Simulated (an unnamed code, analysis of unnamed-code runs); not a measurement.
**C (Fd-3m): N3V, q = 0**

One charge state (0) of a complex in C (Fd-3m), run in a cell of 250 host atoms with 1 site emptied and 3 N put on sites of the host.

Main program and level: unnamed code; plane-wave PAW DFT, PBEsol; relaxation and single points of a defect supercell.

## Step 1: The structure

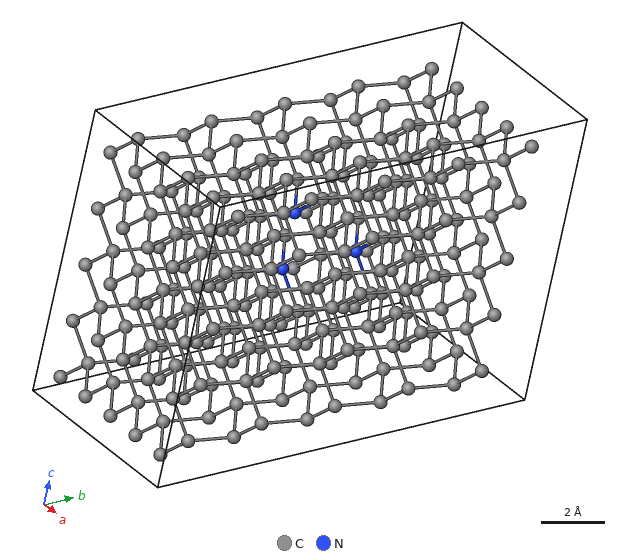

The cell as given, slightly off an axis (carbon grey, nitrogen blue).

The cell holds 249 atoms: 246 C and 3 N. Cell: a = 12.565 Å, b = 12.565 Å, c = 12.565 Å, α = 60.0°, β = 60.0°, γ = 60.0°. It derives from C (space group Fd-3m). Nearest the centre at fractional (0.450, 0.450, 0.450): N126 at 1.54 Å, N125 at 1.54 Å, C174 at 1.54 Å, N134 at 1.54 Å, C76 at 2.51 Å, C78 at 2.51 Å, C124 at 2.51 Å, C86 at 2.51 Å.

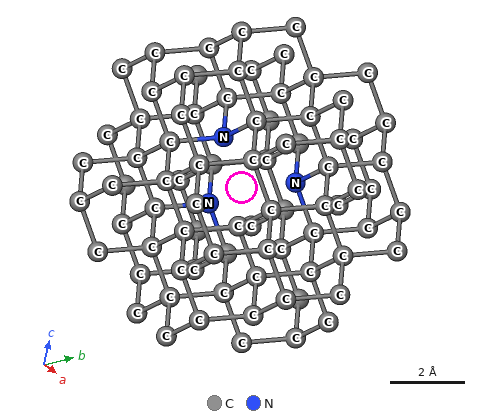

The atoms within 5 Å of the centre. A ring marks the centre wherever it is empty.

Screening for the image-charge correction: ε∞ = 5.87, ε0 = 5.87, from a response run on this crystal (DFPT, PBEsol) at that run's own cell.

The cell's shortest repeat is 12.6 Å.

The run is spin-polarised, with the moment locked to 1 μB.

## Step 2: Relaxing the atoms, PBEsol

Each atom starts 0.05 Å or so off its site in a random direction: a symmetric start keeps its symmetry, and would miss off-centre moves and Jahn–Teller distortions. Forces are taken at the zone centre alone. The electron count is odd, so at least one spin is unpaired; this run locks the moment at 1 μB.

q0_M1.relax_smeared/input.yaml

```yaml
crystal:
  lattice:
    - [0.0, 1.7769015, 1.7769015]
    - [1.7769015, 0.0, 1.7769015]
    - [1.7769015, 1.7769015, 0.0]
  atoms:
    - { symbol: C, position: [0.0, 0.0, 0.0] }
    - { symbol: C, position: [0.25, 0.25, 0.25] }
  supercell: [5, 5, 5]
  defects:
    - { vacancy: 125 }
    - { substitution: { at: 124, symbol: "N" } }
    - { substitution: { at: 126, symbol: "N" } }
    - { substitution: { at: 134, symbol: "N" } }
basis:
  ecutwfc: 420
  xc_grid: 2
hamiltonian:
  xc: pbesol
kpoints:
  mp_grid: { grid: [1, 1, 1] }
magnetization:
  spin_polarized: true
  initial_magnetization: 1
  spin_locking: { lock_magnetization: hard }
scf:
  occupations: { method: fermi_dirac, width: 0.01 }
  max_iter: 100
output:
  forces: true
  charged_corrections:
    epsilon: 5.87
    static_epsilon: 5.87
    defect_position: [0.45, 0.45, 0.45]
relax:
  f_tol: 0.01
  max_steps: 80
  random_displacement: { amplitude: 0.05, seed: 7 }
checkpoint:
  write: "../q0_M1.relax_smeared.run"
  compress: false
  write_wavefunctions: true
  write_every: 100000
```

On the command line:

```sh
$ dft run input.yaml --threads 4 --pin off --max-ram 18841MiB --backend cpu --events-out ev --progress --plain --runs-dir out
```

Numbers of over 12 decimals in the logs are rounded to 6 here.

The log of the run:

```text
[... repeated set-up lines and file paths are left out, and long positions are rounded to six places ...]
Engine: dft, aarch64-unknown-linux-gnu
Pseudopotentials: kind: paw
Pseudopotential: C, paw, valence charge 4, recommended cutoff 420 eV (normal), C.paw
Pseudopotential: N, paw, valence charge 5, recommended cutoff 420 eV (normal), N.paw
Functional definition: PBEsol
  exchange = pbesol_x
  correlation = pbesol_c
Crystal: 249 atoms, lattice volume = 1402.588 Å³
Basis set: ecut = 420 eV, 27317 PW (Γ), exchange–correlation on 180×180×180 points (8 copies of the dense FFT grid, shifted against one another)
Bands: 749, of which v1, the nominal top of the filled ones, is band 500 counted from 1 (499 counted from 0)
Symmetry: 1 space group operations
k-points: 1
Non-local potential: C, projectors of the file, l = 0: 2, l = 1: 2, l = 2: 1
Non-local potential: N, projectors of the file, l = 0: 2, l = 1: 2, l = 2: 1
PAW form: soft (Blöchl's): semilocal exchange-correlation on the pseudo side does not see the compensation charge
PAW frozen core: C, regenerated for the run's functional, and the local potential with it (the file was generated under x = pbe(κ = 0.804, μ = 0.219515), c = pbe(β = 0.066725))
PAW frozen core: N, regenerated for the run's functional, and the local potential with it (the file was generated under x = pbe(κ = 0.804, μ = 0.219515), c = pbe(β = 0.066725))
PAW one-centre angular grid: C, 110 points (default); XC on 64 Gauss nodes
PAW one-centre angular grid: N, 110 points (default); XC on 64 Gauss nodes
Initial density: superposition of atomic densities (chi_scale 0.1, normalization cell, long waves kept (reshape's long-wave potential 0.47 eV rms))
Starting moments: Σ|m| = 1 μB on 249 of 249 sites
Initial wavefunctions: pseudopotential atomic-orbital guess
Functional: x = pbesol(κ = 0.804, μ = 0.123457), c = pbesol(β = 0.046)
SCF iter   1: F=—  HF=-61862.646997 eV  |F-HF|=—  |Δ(HF+E_count)|=         —  Δρ=7.13e-2 (↑7.12e-2 ↓7.13e-2)  dr2=2.12e2  dr2_m=3.02e-1  M=1.000 μB ∫|m|=1.006 μB  β_m=0.30  ethr=3.10e-3  ⟨swp⟩=6.0  Hψ=6142  notcnv=0  defer=228
preconditioner: auto → Resta (q_TF=auto, 2.578 Å⁻¹)  ε∞=4.3  [insulator: Δε(μ)=0.549 eV  Ē_g=17.197 eV  σ=0.010 eV  W_gap=1.00  n_scr=410 (ndim 8)  ℏωp=31.3 eV  f_vac=0.000  D(μ)=0.00/eV (n_scr^D=0)  ε∞_Penn≈4.3]
spin=Collinear: Resta preconditioning applied to the charge; magnetization (m = ρ↑ − ρ↓) channel mixes plain (no charge-response kernel on spin).
SCF iter   2: F=—  HF=-61830.088220 eV  |F-HF|=—  |Δ(HF+E_count)|=    3.26e1  Δρ=5.16e-2 (↑5.16e-2 ↓5.16e-2)  dr2=1.10e2  dr2_m=1.95e-1  M=1.000 μB ∫|m|=1.017 μB  β_m=0.65  ethr=3.10e-3  ⟨swp⟩=3.0  Hψ=2736  notcnv=0  defer=486
SCF iter   3: F=—  HF=-61792.029710 eV  |F-HF|=—  |Δ(HF+E_count)|=    3.81e1  Δρ=5.09e-3 (↑5.06e-3 ↓5.09e-3)  dr2=1.00e0  dr2_m=8.29e-4  M=1.000 μB ∫|m|=1.101 μB  β_m=0.65  ethr=3.10e-3  ⟨swp⟩=2.5  Hψ=2737  notcnv=0  defer=486
SCF iter   4: F=—  HF=-61792.097165 eV  |F-HF|=—  |Δ(HF+E_count)|=   6.75e-2  Δρ=2.19e-3 (↑2.19e-3 ↓2.19e-3)  dr2=1.23e-1  dr2_m=1.98e-4  M=1.000 μB ∫|m|=1.110 μB  β_m=0.75  ethr=1.01e-4  ⟨swp⟩=3.0  Hψ=2723  notcnv=0  defer=486
SCF iter   5: F=—  HF=-61792.191328 eV  |F-HF|=—  |Δ(HF+E_count)|=   9.42e-2  Δρ=6.28e-4 (↑6.28e-4 ↓6.24e-4)  dr2=1.19e-2  dr2_m=2.31e-5  M=1.000 μB ∫|m|=1.116 μB  β_m=0.77  ethr=1.23e-5  ⟨swp⟩=2.5  Hψ=2023  notcnv=0  defer=486
SCF iter   6: F=—  HF=-61792.198330 eV  |F-HF|=—  |Δ(HF+E_count)|=   7.00e-3  Δρ=1.13e-4 (↑1.07e-4 ↓1.13e-4)  dr2=4.28e-4  dr2_m=2.96e-6  M=1.000 μB ∫|m|=1.118 μB  β_m=0.75  ethr=1.19e-6  ⟨swp⟩=2.0  Hψ=2024  notcnv=0  defer=486
SCF iter   7: F=—  HF=-61792.200969 eV  |F-HF|=—  |Δ(HF+E_count)|=   2.64e-3  Δρ=3.24e-5 (↑3.12e-5 ↓3.24e-5)  dr2=2.93e-5  dr2_m=3.98e-7  M=1.000 μB ∫|m|=1.119 μB  β_m=0.77  ethr=4.29e-8  ⟨swp⟩=3.0  Hψ=2013  notcnv=0  defer=486
SCF iter   8: F=—  HF=-61792.200989 eV  |F-HF|=—  |Δ(HF+E_count)|=   2.05e-5  Δρ=1.03e-5 (↑1.03e-5 ↓1.03e-5)  dr2=3.30e-6  dr2_m=6.07e-8  M=1.000 μB ∫|m|=1.119 μB  β_m=0.76  ethr=2.50e-10  ⟨swp⟩=4.0  Hψ=3961  notcnv=0
SCF iter   9: F=-61792.200991 eV  HF=-61792.200990 eV  |F-HF|=4.33e-8  |Δ(HF+E_count)|=   1.29e-6  Δρ=1.90e-6 (↑1.90e-6 ↓1.86e-6)  dr2=9.53e-8  dr2_m=6.20e-9  M=1.000 μB ∫|m|=1.119 μB  ethr=2.50e-10  ⟨swp⟩=3.0  Hψ=3474  notcnv=0
SCF 1 converged in 9 iterations: F = -61792.200991 eV  dr2 = 9.53e-8
  greatest PAW one-centre occupation: 0.788 electrons in one spin orbital (limit 2), on the N atom at site 133 (counted from 0), in its partial waves of l = 0
relax step   1: F+E_penalty+E_count = -61792.20099054 eV  Δ(F+E_penalty+E_count) = +0.000e0 eV  max|allowed force component| = 3.614e0 eV/Å  Δτ_max = 0.0000 Å  (9 SCF iters, dr2 threshold 2.50e-6 eV, accepted)
[... the SCF cycles and remarks between the steps are left out from here to the last step ...]
relax step   2: F+E_penalty+E_count = -61804.49029255 eV  Δ(F+E_penalty+E_count) = -1.229e1 eV  max|allowed force component| = 1.778e0 eV/Å  Δτ_max = 0.1346 Å  (6 SCF iters, dr2 threshold 1.00e-4 eV, accepted)
relax step   3: F+E_penalty+E_count = -61807.25310614 eV  Δ(F+E_penalty+E_count) = -2.763e0 eV  max|allowed force component| = 1.512e-1 eV/Å  Δτ_max = 0.0520 Å  (5 SCF iters, dr2 threshold 1.00e-4 eV, accepted)
relax step   4: F+E_penalty+E_count = -61807.25802064 eV  Δ(F+E_penalty+E_count) = -4.915e-3 eV  max|allowed force component| = 4.187e-2 eV/Å  Δτ_max = 0.0110 Å  (5 SCF iters, dr2 threshold 1.43e-6 eV, accepted)
relax step   5: F+E_penalty+E_count = -61807.25836880 eV  Δ(F+E_penalty+E_count) = -3.482e-4 eV  max|allowed force component| = 9.190e-3 eV/Å  Δτ_max = 0.0021 Å  (5 SCF iters, dr2 threshold 1.10e-7 eV, accepted)
iter 1 solved again at ethr=1.30e-12 eV; its pass at ethr=3.10e-3 eV (dr2=1.30e-8 eV) is discarded
SCF iter   1: F=—  HF=-61807.258369 eV  |F-HF|=—  |Δ(HF+E_count)|=         —  Δρ=5.29e-7 (↑5.29e-7 ↓5.21e-7)  dr2=1.30e-8  dr2_m=5.64e-11  M=1.000 μB ∫|m|=1.135 μB  β_m=0.30  ethr=1.30e-12  ⟨swp⟩=2.0  Hψ=4507  notcnv=0  defer=486
SCF iter   2: F=-61807.258369 eV  HF=-61807.258369 eV  |F-HF|=1.53e-9  |Δ(HF+E_count)|=  2.55e-10  Δρ=3.98e-7 (↑3.98e-7 ↓3.95e-7)  dr2=7.53e-9  dr2_m=3.08e-11  M=1.000 μB ∫|m|=1.135 μB  ethr=1.30e-12  ⟨swp⟩=2.0  Hψ=1569  notcnv=0
SCF 6 converged in 2 iterations: F = -61807.258369 eV  dr2 = 7.53e-9
relax step   6: F+E_penalty+E_count = -61807.25836880 eV  Δ(F+E_penalty+E_count) = -1.506e-9 eV  max|allowed force component| = 9.174e-3 eV/Å  Δτ_max = 0.0000 Å  (2 SCF iters, accepted)
NSCF: frozen V_eff on 1 k-points
the band table was solved once a step of the walk had ended and its energy, with any forces and stress, was formed, with the checks that follow a solve (6313 applications of the Hamiltonian). They found nothing against the state; [...]
SCF converged after 2 iterations
Magnetization: 1.0000 μB (500.0000 up, 499.0000 down)
Absolute magnetization: 1.1352 μB (∫|ρ↑−ρ↓|, with the PAW one-centre terms)
Spin contamination: 0.0028 ħ² per cell (⟨S²⟩ above its minimum at these occupations)
Per-site moments (μB) at R_I (Å): [(9.050113017519897e-5, 0.634690), (-1.6476574752652213e-5, 0.634690), (0.000114469, 0.634652), [... 246 left out ...]
Free energy (F): -61807.258369 eV
Harris-Foulkes:  -61807.258369 eV  (|F-HF|=1.53e-9)
Internal energy: -61807.258369 eV  (E = F + TS)
E sigma→0 (E₀):  -61807.258369 eV
Fermi energy:    15.088240 (↑ 15.950275, ↓ 14.711126) eV
--- Per-component energies (eV) ---
  E_band       = 4329.758506
  E_kinetic    = 23124.472926
  E_local      = -15532.475164  (includes V_loc(G=0)·N_el)
  E_nonlocal   = 6712.884115
  E_hartree    = 3414.495034
  E_xc         = -12093.049221
  E_vxc        = -15064.990790  (∫ρ·V_xc dr)
  E_paw        = -23829.995220  (= ΣΔE_a)
  E_vpaw       = -1739.124474  (= ΣTr[D̂ρ^β])
  E_aug_tail   = 0.002433  (compensation charges beyond the density's cutoff)
  E_ewald      = -43608.868293
  E_core_change = 5.275021  (= ΣΔE_core)
  E_smearing   = -0.000000  (= −TS)
  E_closure    = -0.000000  (closes the sum)
  Σ components = -61807.258369   (vs F -61807.258369, Δ=0.00e0)
--- Forces (eV/Å), atoms counted from 1 ---
  atom   1  C     -0.00027207    -0.00001371    -0.00022232
  atom   2  C      0.00004484     0.00002937     0.00012914
  [... 73 atoms left out ...]
  atom  76  C      0.00005683    -0.00424566    -0.00554170
  [... 1 atom left out ...]
  atom  78  C      0.00361236     0.00001693    -0.00497913
  [... 7 atoms left out ...]
  atom  86  C      0.00151780    -0.00381579     0.00042022
  [... 37 atoms left out ...]
  atom 124  C     -0.00081922     0.00215985    -0.00046120
  atom 125  N     -0.00124502     0.00781940     0.00917385
  atom 126  N     -0.00765056     0.00420457     0.00561064
  atom 127  C     -0.00256535    -0.00030231    -0.00152204
  [... 6 atoms left out ...]
  atom 134  N     -0.00778429     0.00737996     0.00253674
  [... 30 atoms left out ...]
  atom 165  C      0.00135283    -0.00085556    -0.00059046
  [... 8 atoms left out ...]
  atom 174  C     -0.00832940     0.00676224     0.00641526
  [... 75 atoms left out ...]
  max |Σ_I F_I| component: 4.06e-5 eV/Å
--- Band table (eV) ---
  k-point 0 ↑: bands = ["-8.3428", "-7.5026", "-7.4080", "-7.4079", [... 741 left out ...] "24.2583", "24.2584", "24.2584", "24.2652"]
  k-point 0 ↓: bands = ["-8.3373", "-7.4939", "-7.4023", "-7.4021", [... 741 left out ...] "24.2586", "24.2596", "24.2596", "24.2680"]
--- Relaxed structure (6 steps of the walk, 6 accepted, 0 SCFs on fresh bases) ---
  F+E_penalty+E_count = -61807.25836880 eV   max|allowed force component| = 9.174e-3 eV/Å
  atoms:
    - { symbol: C, position: [7.94217881608608e-5, 5.089260241698568e-5, 0.000181] }
    - { symbol: C, position: [0.050049, 0.050056, 0.050186] }
    [... 73 atoms left out ...]
    - { symbol: C, position: [0.254307, 0.447700, 0.447827] }
    [... 1 atom left out ...]
    - { symbol: C, position: [0.254308, 0.447702, 0.650659] }
    [... 7 atoms left out ...]
    - { symbol: C, position: [0.254300, 0.650539, 0.447831] }
    [... 37 atoms left out ...]
    - { symbol: C, position: [0.448205, 0.447786, 0.252816] }
    - { symbol: N, position: [0.397605, 0.395568, 0.395707] }
    - { symbol: N, position: [0.397611, 0.395584, 0.611591] }
    - { symbol: C, position: [0.448209, 0.447791, 0.651683] }
    [... 6 atoms left out ...]
    - { symbol: N, position: [0.397604, 0.611471, 0.395709] }
    [... 30 atoms left out ...]
    - { symbol: C, position: [0.648697, 0.251592, 0.450100] }
    [... 8 atoms left out ...]
    - { symbol: C, position: [0.613281, 0.395653, 0.395781] }
    [... 75 atoms left out ...]
```

The job ended after 6.7 min (4 threads of Arm Neoverse V1, shared host; peak memory 6 GiB; 26 min of CPU time).

Relaxation path:

```csv
step,energy less that of the first step (eV),largest force component (eV/Å)
1,0.0000,3.6142
2,-12.2893,1.7777
3,-15.0521,0.1512
4,-15.0570,0.0419
5,-15.0574,0.0092
6,-15.0574,0.0092
```

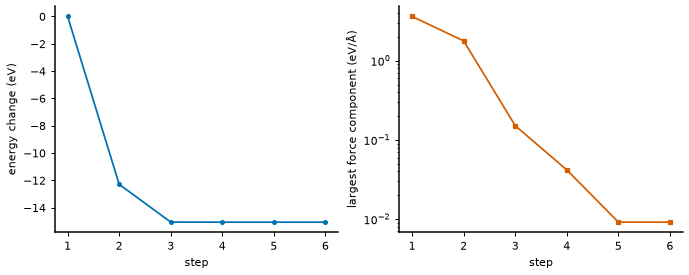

Energy and largest force along the relaxation.

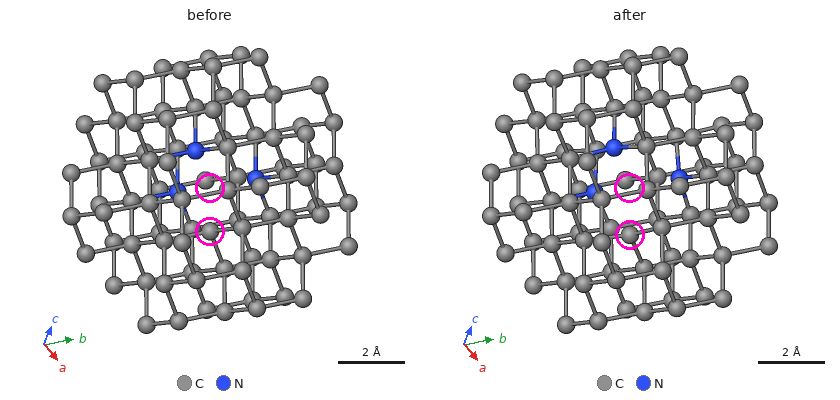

Before and after: the atoms that start within 5 Å of the centre. C174, which moves most, is ringed if it is among them. A ring with no atom in it marks the empty centre.

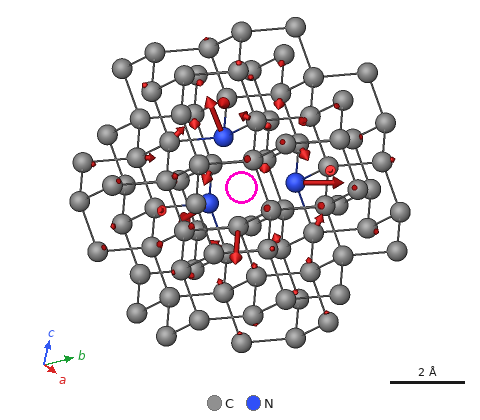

Displacements in the relaxation from the typed sites near the centre, exaggerated, the mean shift taken out; the longest in the cell stands for 0.14 Å. A ring marks the centre wherever it is empty.

The atoms that moved most (Å, from the sites as typed, ahead of the random displacement, the mean shift of all atoms taken out):

```csv
atom,dx,dy,dz,length
C174,-0.078,0.078,0.078,0.135
N125,-0.079,-0.062,-0.062,0.118
N134,0.062,-0.062,0.079,0.118
N126,0.062,0.079,-0.062,0.118
C78,-0.016,0.042,0.017,0.048
C76,-0.042,0.017,0.017,0.048
C86,-0.016,0.016,0.042,0.048
C87,-0.026,0.021,0.021,0.040
```

The largest force component ends at 0.0092 eV/Å, within the tolerance of 0.01 eV/Å. The energy fell by 15.06 eV, counted from the randomly displaced start.

Neighbours of the ideal centre at the end:

```csv
atom,distance (Å)
N125,1.653
N134,1.657
N126,1.658
C174,1.675
C76,2.487
C86,2.490
C78,2.490
C173,2.494
C165,2.495
C175,2.497
C124,2.503
C116,2.504
C133,2.505
C118,2.507
C135,2.508
C127,2.509
```

(Part 1 of 2 ends here.)

[Logs are printed without paths, hosts, clocks, repeated set-up lines and the standing remarks that a program may print on its own settings, such as how far it seeks lower states.]

[Hosts, paths, dates, database ids (printed as entryN), source tags and the programs' standing remarks are cut or masked in the printed files.]

[A defect's name tells the site on which it was built; relaxed atoms can leave that site.]

[For some hosts the program warned that the k-mesh of the response run may be too coarse for force constants and the static dielectric constant; such warnings are not shown here.]
